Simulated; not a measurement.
## AlH3 (Fd-3m): V_H, q = 0

How does the lattice of AlH3 (Fd-3m) respond to V_H at charge 0, and which states lie at the filling edge? The model is a cell of 128 host atoms with 1 H taken out.

Program: an electronic-structure code. Level of theory: plane-wave PAW DFT, PBEsol; relaxation and single points of a defect supercell. Results are calculated unless marked as measured.

### 1. Set-up

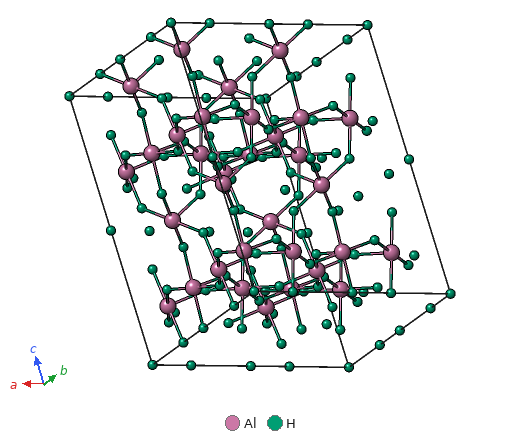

The starting structure, seen from a free direction (aluminium pink, hydrogen teal). Bonds to atoms that aren't drawn are left out. Some periodic images of atoms are drawn too.

The cell holds 127 atoms: 32 Al and 95 H. Its edges and angles: a = 12.758 Å, b = 12.758 Å, c = 12.758 Å, α = 60.0°, β = 60.0°, γ = 60.0°. It derives from AlH3 (space group Fd-3m). Nearest the centre at fractional (0.348, 0.348, 0.652): Al19 at 1.72 Å, Al20 at 1.72 Å, H13 at 2.36 Å, H15 at 2.36 Å, H31 at 2.36 Å, H29 at 2.36 Å, H22 at 2.51 Å, H24 at 2.51 Å.

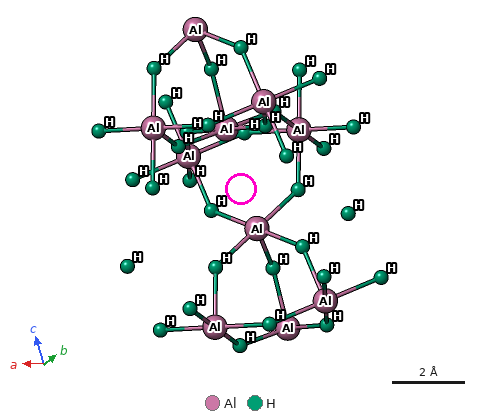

The atoms within 5 Å of the centre. A ring marks the centre wherever it is empty. Bonds to atoms that aren't drawn are left out.

Screening for the image-charge correction: ε∞ = 3.61, ε0 = 7.73, computed on the host (DFPT, PBEsol).

The cell's shortest repeat is 12.8 Å.

Spin is on, and the cell's moment is fixed at 1 μB.

### 2. Geometry, PBEsol

Random displacements of about 0.03 Å break the site symmetry at the start, so that the relaxation can reach a distorted minimum if there is one. Forces are taken at the zone centre alone. The electron count is odd, so at least one spin is unpaired; this run locks the moment at 1 μB.

File q0_M1.relax/input.yaml:

```yaml
crystal:
  lattice:
    - [0.0, 4.51051379, 4.51051379]
    - [4.51051379, 0.0, 4.51051379]
    - [4.51051379, 4.51051379, 0.0]
  atoms:
    - { symbol: Al, position: [0.125, 0.625, 0.625] }
    - { symbol: Al, position: [0.625, 0.125, 0.625] }
    - { symbol: Al, position: [0.625, 0.625, 0.125] }
    - { symbol: Al, position: [0.625, 0.625, 0.625] }
    - { symbol: H, position: [0.30329928, 0.30329928, 0.69670072] }
    - { symbol: H, position: [0.69670072, 0.69670072, 0.30329928] }
    - { symbol: H, position: [0.30329928, 0.69670072, 0.30329928] }
    - { symbol: H, position: [0.69670072, 0.30329928, 0.69670072] }
    - { symbol: H, position: [0.69670072, 0.30329928, 0.30329928] }
    - { symbol: H, position: [0.30329928, 0.69670072, 0.69670072] }
    - { symbol: H, position: [0.94670072, 0.94670072, 0.55329928] }
    - { symbol: H, position: [0.55329928, 0.55329928, 0.94670072] }
    - { symbol: H, position: [0.94670072, 0.55329928, 0.94670072] }
    - { symbol: H, position: [0.55329928, 0.94670072, 0.55329928] }
    - { symbol: H, position: [0.55329928, 0.94670072, 0.94670072] }
    - { symbol: H, position: [0.94670072, 0.55329928, 0.55329928] }
  supercell: [2, 2, 2]
  defects: [{ vacancy: 21 }]
basis:
  ecutwfc: 420
  xc_grid: 2
hamiltonian:
  xc: pbesol
kpoints:
  mp_grid: { grid: [1, 1, 1] }
magnetization:
  spin_polarized: true
  initial_magnetization: 1
  spin_locking: { lock_magnetization: hard }
scf:
  occupations: { method: fixed }
  max_iter: 60
output:
  forces: true
  charged_corrections: { epsilon: 3.61, static_epsilon: 7.73 }
relax:
  f_tol: 0.02
  max_steps: 80
  random_displacement: { amplitude: 0.03, seed: 9343 }
checkpoint:
  write: "../q0_M1.relax.run"
  compress: false
  write_wavefunctions: true
  write_every: 100000
```

The run is started by

```sh
$ dft run input.yaml --threads 4 --pin off --max-ram 6594MiB --backend cpu --events-out ev --progress --plain --runs-dir out
```

Numbers of over 12 decimals in the logs are rounded to 6 here.

The program printed:

```text
[... repeated set-up lines and file paths are left out, and long positions are rounded to six places ...]
Engine: dft, aarch64-unknown-linux-gnu
Pseudopotentials: kind: paw
Pseudopotential: Al, paw, valence charge 3, recommended cutoff 420 eV (normal), Al.paw
Pseudopotential: H, paw, valence charge 1, recommended cutoff 420 eV (normal), H.paw
Functional definition: PBEsol
  exchange = pbesol_x
  correlation = pbesol_c
Crystal: 127 atoms, lattice volume = 1468.243 Å³
Basis set: ecut = 420 eV, 28763 PW (Γ), exchange–correlation on 180×180×180 points (8 copies of the dense FFT grid, shifted against one another)
Bands: 223, of which v1, the nominal top of the filled ones, is band 96 counted from 1 (95 counted from 0)
Symmetry: 1 space group operations
k-points: 1
Non-local potential: Al, projectors of the file, l = 0: 2, l = 1: 2, l = 2: 1
Non-local potential: H, projectors of the file, l = 0: 2, l = 1: 1
PAW form: soft (Blöchl's): semilocal exchange-correlation on the pseudo side does not see the compensation charge
PAW frozen core: Al, regenerated for the run's functional, and the local potential with it (the file was generated under x = pbe(κ = 0.804, μ = 0.219515), c = pbe(β = 0.066725))
PAW one-centre angular grid: Al, 110 points (default); XC on 64 Gauss nodes
PAW one-centre angular grid: H, 110 points (default); XC on 64 Gauss nodes
Initial density: superposition of atomic densities (chi_scale 0.1, normalization cell, long waves kept (reshape's long-wave potential 0.02 eV rms))
Starting moments: Σ|m| = 1 μB on 127 of 127 sites
Initial wavefunctions: pseudopotential atomic-orbital guess
Functional: x = pbesol(κ = 0.804, μ = 0.123457), c = pbesol(β = 0.046)
SCF iter   1: F=—  HF=-18292.788710 eV  |F-HF|=—  |Δ(HF+E_count)|=         —  Δρ=3.74e-2 (↑3.69e-2 ↓3.74e-2)  dr2=6.77e1  dr2_m=5.70e-2  M=1.000 μB ∫|m|=1.027 μB  β_m=0.30  ethr=3.10e-3  ⟨swp⟩=4.0  Hψ=1458  notcnv=0  defer=238
preconditioner: auto → Resta (q_TF=auto, 1.942 Å⁻¹)  ε∞=2.4  [insulator: Δε(μ)=0.931 eV  Ē_g=11.395 eV  n_scr=168 (ndim 8)  ℏωp=13.4 eV  f_vac=0.009  ε∞_Penn≈2.4]
spin=Collinear: Resta preconditioning applied to the charge; magnetization (m = ρ↑ − ρ↓) channel mixes plain (no charge-response kernel on spin).
SCF iter   2: F=—  HF=-18280.404067 eV  |F-HF|=—  |Δ(HF+E_count)|=    1.24e1  Δρ=2.52e-2 (↑2.48e-2 ↓2.52e-2)  dr2=3.25e1  dr2_m=3.41e-2  M=1.000 μB ∫|m|=1.023 μB  β_m=0.63  ethr=3.10e-3  ⟨swp⟩=3.0  Hψ=654  notcnv=0  defer=234
SCF iter   3: F=—  HF=-18268.749041 eV  |F-HF|=—  |Δ(HF+E_count)|=    1.17e1  Δρ=2.03e-3 (↑2.03e-3 ↓1.98e-3)  dr2=2.91e-1  dr2_m=4.02e-4  M=1.000 μB ∫|m|=1.044 μB  β_m=0.82  ethr=3.10e-3  ⟨swp⟩=2.0  Hψ=418  notcnv=0  defer=232
SCF iter   4: F=—  HF=-18269.008026 eV  |F-HF|=—  |Δ(HF+E_count)|=   2.59e-1  Δρ=3.96e-4 (↑3.96e-4 ↓3.85e-4)  dr2=3.04e-2  dr2_m=4.19e-5  M=1.000 μB ∫|m|=1.050 μB  β_m=0.91  ethr=1.52e-4  ⟨swp⟩=3.0  Hψ=659  notcnv=0  defer=247
SCF iter   5: F=—  HF=-18269.062310 eV  |F-HF|=—  |Δ(HF+E_count)|=   5.43e-2  Δρ=1.09e-4 (↑1.09e-4 ↓1.08e-4)  dr2=1.99e-3  dr2_m=1.89e-6  M=1.000 μB ∫|m|=1.051 μB  β_m=0.88  ethr=1.59e-5  ⟨swp⟩=2.5  Hψ=406  notcnv=0  defer=250
SCF iter   6: F=—  HF=-18269.065549 eV  |F-HF|=—  |Δ(HF+E_count)|=   3.24e-3  Δρ=3.72e-5 (↑3.72e-5 ↓3.70e-5)  dr2=1.24e-4  dr2_m=1.79e-7  M=1.000 μB ∫|m|=1.051 μB  β_m=0.93  ethr=1.04e-6  ⟨swp⟩=2.5  Hψ=405  notcnv=0  defer=251
SCF iter   7: F=—  HF=-18269.065912 eV  |F-HF|=—  |Δ(HF+E_count)|=   3.63e-4  Δρ=7.98e-6 (↑7.81e-6 ↓7.98e-6)  dr2=7.99e-6  dr2_m=6.60e-9  M=1.000 μB ∫|m|=1.051 μB  β_m=0.89  ethr=6.51e-8  ⟨swp⟩=2.0  Hψ=636  notcnv=0  defer=251
SCF iter   8: F=-18269.065925 eV  HF=-18269.065924 eV  |F-HF|=1.20e-6  |Δ(HF+E_count)|=   1.23e-5  Δρ=1.80e-6 (↑1.80e-6 ↓1.78e-6)  dr2=3.47e-7  dr2_m=6.94e-10  M=1.000 μB ∫|m|=1.051 μB  ethr=4.18e-9  ⟨swp⟩=3.5  Hψ=837  notcnv=0
SCF 1 converged in 8 iterations: F = -18269.065925 eV  dr2 = 3.47e-7
  greatest PAW one-centre occupation: 0.423 electrons in one spin orbital (limit 2), on the Al atom at site 19 (counted from 0), in its partial waves of l = 0
relax step   1: F+E_penalty+E_count = -18269.06592513 eV  Δ(F+E_penalty+E_count) = +0.000e0 eV  max|allowed force component| = 6.143e-1 eV/Å  Δτ_max = 0.0000 Å  (8 SCF iters, dr2 threshold 1.00e-5 eV, accepted)
[... the SCF cycles and remarks between the steps are left out from here to the last step ...]
relax step   2: F+E_penalty+E_count = -18269.44912566 eV  Δ(F+E_penalty+E_count) = -3.832e-1 eV  max|allowed force component| = 1.933e-1 eV/Å  Δτ_max = 0.1021 Å  (5 SCF iters, dr2 threshold 2.36e-5 eV, accepted)
relax step   3: F+E_penalty+E_count = -18269.50217564 eV  Δ(F+E_penalty+E_count) = -5.305e-2 eV  max|allowed force component| = 2.705e-2 eV/Å  Δτ_max = 0.0414 Å  (6 SCF iters, dr2 threshold 2.33e-6 eV, accepted)
SCF iter   1: F=—  HF=-18269.503792 eV  |F-HF|=—  |Δ(HF+E_count)|=         —  Δρ=2.35e-4 (↑2.33e-4 ↓2.35e-4)  dr2=2.38e-3  dr2_m=2.24e-6  M=1.000 μB ∫|m|=1.054 μB  β_m=0.30  ethr=1.25e-5  ⟨swp⟩=4.0  Hψ=981  notcnv=0  defer=249
SCF iter   2: F=—  HF=-18269.503448 eV  |F-HF|=—  |Δ(HF+E_count)|=   3.43e-4  Δρ=1.65e-4 (↑1.64e-4 ↓1.65e-4)  dr2=1.14e-3  dr2_m=1.34e-6  M=1.000 μB ∫|m|=1.054 μB  β_m=0.64  ethr=1.25e-6  ⟨swp⟩=1.0  Hψ=462  notcnv=0  defer=238
SCF iter   3: F=—  HF=-18269.503150 eV  |F-HF|=—  |Δ(HF+E_count)|=   2.98e-4  Δρ=6.85e-6 (↑6.85e-6 ↓6.78e-6)  dr2=2.80e-6  dr2_m=3.57e-8  M=1.000 μB ∫|m|=1.054 μB  β_m=0.69  ethr=5.96e-7  ⟨swp⟩=3.0  Hψ=437  notcnv=0  defer=237
SCF iter   4: F=—  HF=-18269.503524 eV  |F-HF|=—  |Δ(HF+E_count)|=   3.74e-4  Δρ=1.92e-6 (↑1.92e-6 ↓1.83e-6)  dr2=2.29e-7  dr2_m=3.86e-9  M=1.000 μB ∫|m|=1.054 μB  β_m=0.81  ethr=5.24e-11  ⟨swp⟩=4.5  Hψ=1028  notcnv=0
SCF iter   5: F=-18269.503524 eV  HF=-18269.503524 eV  |F-HF|=1.66e-8  |Δ(HF+E_count)|=   1.71e-7  Δρ=4.13e-7 (↑4.13e-7 ↓4.07e-7)  dr2=1.53e-8  dr2_m=1.60e-10  M=1.000 μB ∫|m|=1.054 μB  ethr=5.24e-11  ⟨swp⟩=3.5  Hψ=837  notcnv=0
SCF 4 converged in 5 iterations: F = -18269.503524 eV  dr2 = 1.53e-8
relax step   4: F+E_penalty+E_count = -18269.50352404 eV  Δ(F+E_penalty+E_count) = -1.348e-3 eV  max|allowed force component| = 5.688e-3 eV/Å  Δτ_max = 0.0102 Å  (5 SCF iters, accepted)
NSCF: frozen V_eff on 1 k-points
the band table was solved once a step of the walk had ended and its energy, with any forces and stress, was formed, with the checks that follow a solve (2997 applications of the Hamiltonian). They found nothing against the state; [...]
SCF converged after 5 iterations
Magnetization: 1.0000 μB (96.0000 up, 95.0000 down)
Absolute magnetization: 1.0624 μB (∫|ρ↑−ρ↓|, with the PAW one-centre terms)
Spin contamination: 0.0023 ħ² per cell (⟨S²⟩ above its minimum at these occupations)
Per-site moments (μB) at R_I (Å): [(6.446733540587837e-5, 0.708297), (6.452063295218521e-5, 0.708239), (0.000829308, 0.708102), [... 124 left out ...]
Free energy (F): -18269.503524 eV
Harris-Foulkes:  -18269.503524 eV  (|F-HF|=1.66e-8)
Internal energy: -18269.503524 eV  (E = F + TS)
E sigma→0 (E₀):  -18269.503524 eV
Fermi energy:    1.038822 (↑ 1.038822, ↓ -0.132984) eV
--- Per-component energies (eV) ---
  E_band       = -764.783261
  E_kinetic    = 2079.090352
  E_local      = -3186.947188  (includes V_loc(G=0)·N_el)
  E_nonlocal   = 450.581278
  E_hartree    = 1048.807712
  E_xc         = -2102.570733
  E_vxc        = -2029.868875  (∫ρ·V_xc dr)
  E_paw        = -14598.009167  (= ΣΔE_a)
  E_vpaw       = -175.136424  (= ΣTr[D̂ρ^β])
  E_aug_tail   = -0.117788  (compensation charges beyond the density's cutoff)
  E_ewald      = -1960.950439
  E_core_change = 0.612449  (= ΣΔE_core)
  E_smearing   = -0.000000  (= −TS)
  E_closure    = 0.000000  (closes the sum)
  Σ components = -18269.503524   (vs F -18269.503524, Δ=0.00e0)
--- Forces (eV/Å), atoms counted from 1 ---
  atom   1  Al    -0.00190338     0.00164555     0.00056393
  atom   2  Al    -0.00153218     0.00147005     0.00158910
  [... 10 atoms left out ...]
  atom  13  H      0.00492639     0.00012336    -0.00109239
  [... 1 atom left out ...]
  atom  15  H      0.00182825     0.00378882    -0.00145537
  [... 3 atoms left out ...]
  atom  19  Al    -0.00155655    -0.00083406    -0.00568784
  atom  20  Al     0.00287130     0.00213523    -0.00491030
  [... 1 atom left out ...]
  atom  22  H     -0.00186668     0.00190621     0.00448932
  atom  23  H      0.00140229    -0.00304239     0.00430513
  atom  24  H      0.00182413    -0.00110305     0.00323868
  atom  25  H     -0.00242185     0.00288584     0.00408958
  [... 3 atoms left out ...]
  atom  29  H     -0.00230554    -0.00141414    -0.00105905
  [... 1 atom left out ...]
  atom  31  H     -0.00175531    -0.00402478    -0.00183694
  [... 96 atoms left out ...]
  max |Σ_I F_I| component: 5.59e-5 eV/Å
--- Band table (eV) ---
  k-point 0 ↑: bands = ["-9.1383", "-8.5429", "-8.5427", "-8.5412", [... 215 left out ...] "10.4915", "10.6423", "10.6475", "10.6538"]
  k-point 0 ↓: bands = ["-9.1257", "-8.5387", "-8.5346", "-8.5324", [... 215 left out ...] "10.5060", "10.6532", "10.6634", "10.6743"]
--- Relaxed structure (4 steps of the walk, 4 accepted, 0 SCFs on fresh bases) ---
  F+E_penalty+E_count = -18269.50352404 eV   max|allowed force component| = 5.688e-3 eV/Å
  atoms:
    - { symbol: Al, position: [0.063330, 0.313769, 0.311243] }
    - { symbol: Al, position: [0.313270, 0.063800, 0.311230] }
    [... 10 atoms left out ...]
    - { symbol: H, position: [0.473896, 0.279973, 0.479374] }
    [... 1 atom left out ...]
    - { symbol: H, position: [0.279676, 0.474239, 0.479351] }
    [... 3 atoms left out ...]
    - { symbol: Al, position: [0.312083, 0.312468, 0.567893] }
    - { symbol: Al, position: [0.312040, 0.312516, 0.807080] }
    [... 1 atom left out ...]
    - { symbol: H, position: [0.149083, 0.348241, 0.652791] }
    - { symbol: H, position: [0.347741, 0.149528, 0.849502] }
    - { symbol: H, position: [0.347780, 0.149517, 0.652890] }
    - { symbol: H, position: [0.149043, 0.348411, 0.849277] }
    [... 3 atoms left out ...]
    - { symbol: H, position: [0.279684, 0.474288, 0.766243] }
    [... 1 atom left out ...]
    - { symbol: H, position: [0.473826, 0.280090, 0.766259] }
    [... 96 atoms left out ...]
```

Elapsed: 50 s, on 4 threads of Arm Neoverse V2, shared host; peak memory 2.2 GiB.

The steps of the relaxation:

```
step  energy less that of the first step (eV)  largest force component (eV/Å)
   1                                   0.0000                          0.6143
   2                                  -0.3832                          0.1933
   3                                  -0.4363                          0.0271
   4                                  -0.4376                          0.0057
```

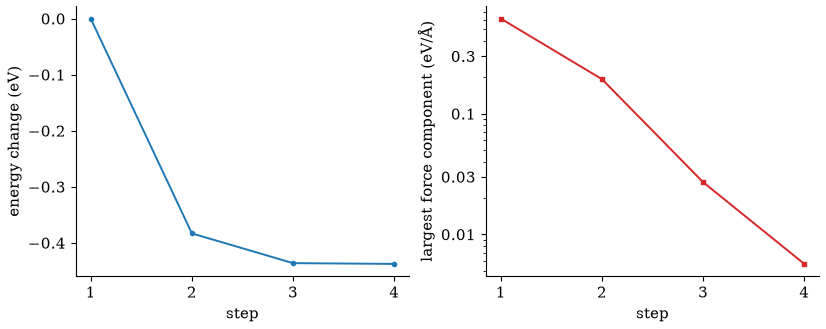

Energy and largest force along the relaxation.

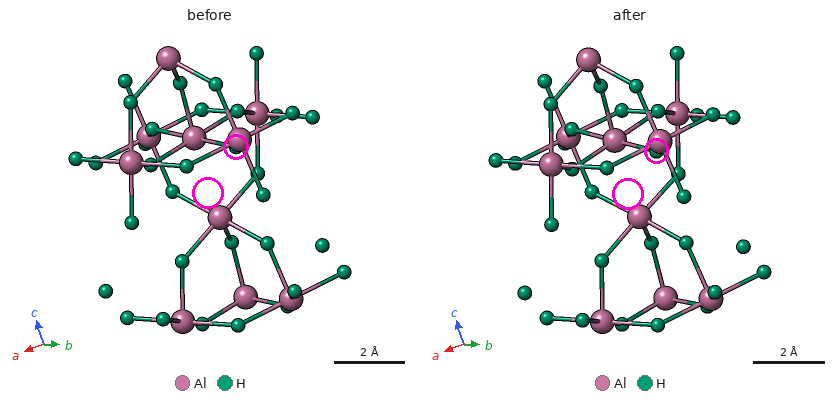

Before and after: the atoms that start within 5 Å of the centre. H29, which moves most, is ringed if it is among them. A ring with no atom in it marks the empty centre. Bonds to atoms that aren't drawn are left out.

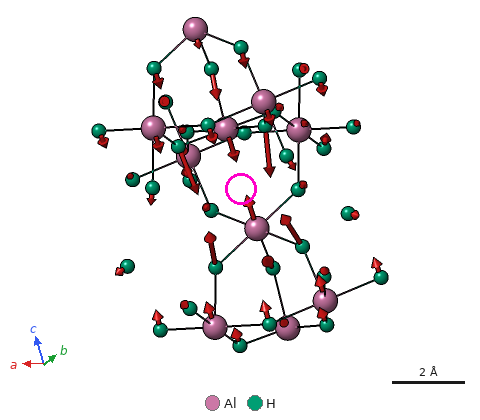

Displacements in the relaxation from the typed sites near the centre, exaggerated, the mean shift taken out; the longest in the cell stands for 0.11 Å. A ring marks the centre wherever it is empty. Bonds to atoms that aren't drawn are left out.

The atoms that moved most (Å, from the sites as typed, ahead of the random displacement, the mean shift of all atoms taken out):

```
atom      dx      dy      dz  length
 H29  -0.086  -0.063   0.038   0.113
 H31  -0.063  -0.085   0.038   0.113
 H15   0.062   0.085   0.037   0.112
 H13   0.084   0.063   0.037   0.112
 H27  -0.034  -0.035   0.050   0.069
Al20  -0.049  -0.049  -0.002   0.069
 H12   0.033   0.034   0.050   0.069
Al19   0.048   0.049  -0.002   0.069
```

The largest force component ends at 0.0057 eV/Å, within the tolerance of 0.02 eV/Å. The energy fell by 0.44 eV, counted from the randomly displaced start.

The atoms nearest to the centre after the run:

```
atom  distance (Å)
Al20         1.656
Al19         1.662
 H31         2.265
 H29         2.269
 H13         2.271
 H15         2.273
 H23         2.530
 H25         2.532
 H24         2.532
 H22         2.536
```

[end of part 1 of 2]

[Logs are printed without paths, hosts, clocks, repeated set-up lines and the standing remarks that a program may print on its own settings, such as how far it seeks lower states.]

[Hosts, paths, dates, database ids (printed as entryN), source tags and the programs' standing remarks are cut or masked in the printed files.]

[A defect's name tells the site on which it was built; relaxed atoms can leave that site.]

[For some hosts the program warned that the k-mesh of the response run may be too coarse for force constants and the static dielectric constant; such warnings are not shown here.]
